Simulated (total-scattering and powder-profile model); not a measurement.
# Thermal motion in the pair distribution function of SiO₂

SiO₂, cubic, space group Ia3̄d (No. 230); a = 10.131 Å (computed by DFT). G(r) was computed for X-rays from the same positions with three strengths of thermal motion, and cut at Q = 20 Å⁻¹.

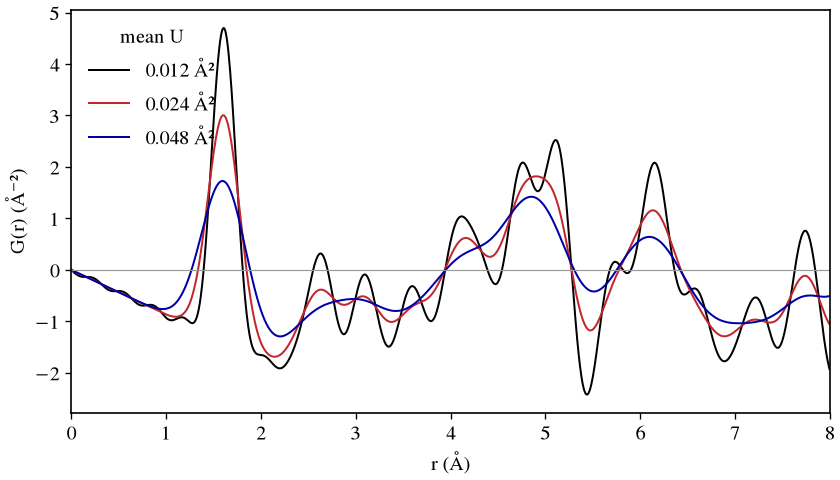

The highest peak shown, at 1.61 Å, sinks from 4.7 to 1.7 Å⁻² as the mean square displacement of the atoms (along one direction) goes from 0.012 to 0.048 Å². A pair's distance spreads by the displacements of both atoms, so its peak has the variance Uᵢ + Uⱼ; the number of pairs, and with it the area, stays. The model lets near neighbours move partly together, which keeps the first peaks sharper than the far ones. This is not the usual form of SiO₂, which has the space group P3₁21.
